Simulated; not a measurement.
# Energy along a hop: V_Cl in Li₂ZnCl₄

A Cl vacancy in Li₂ZnCl₄ (Fd3̄m), in a supercell of 56 atoms with charge +1. A path for a Cl atom between two relaxed sites was found by the nudged elastic band method with five images, the highest of which climbs to the saddle (PBEsol). Points are images; the line only guides the eye.

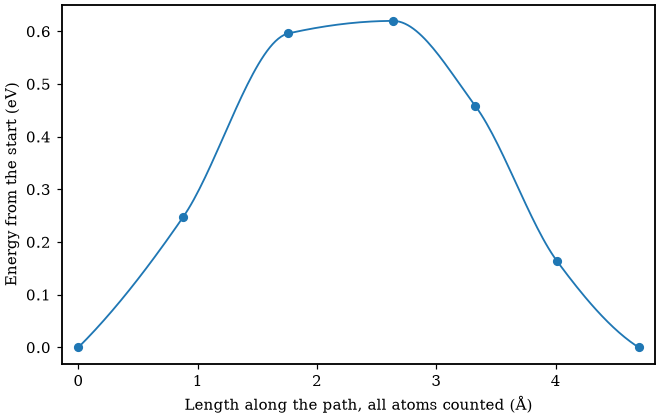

The barrier is 0.62 eV, the same both ways to within 0.01 eV. At the highest image the moving Cl atom is 2.34 Å from its nearest neighbour, a Zn atom, against 2.28 Å at the start. With an assumed attempt frequency of 10¹³ per second, that means about 1.2 × 10⁹ hops per second at 800 K. No image-charge correction is applied; it largely cancels along a path at fixed charge. Whether Li₂ZnCl₄ takes this structure at room conditions isn't tested here.

Unless a measurement is named, the values are calculated.

The run (nudged elastic band, PBEsol, Li16Zn8Cl31, 55 atoms, charge +1, k-mesh 1×1×1, cutoff 420 eV) took 8.7 min on 8 threads of Arm Neoverse V1, shared host.
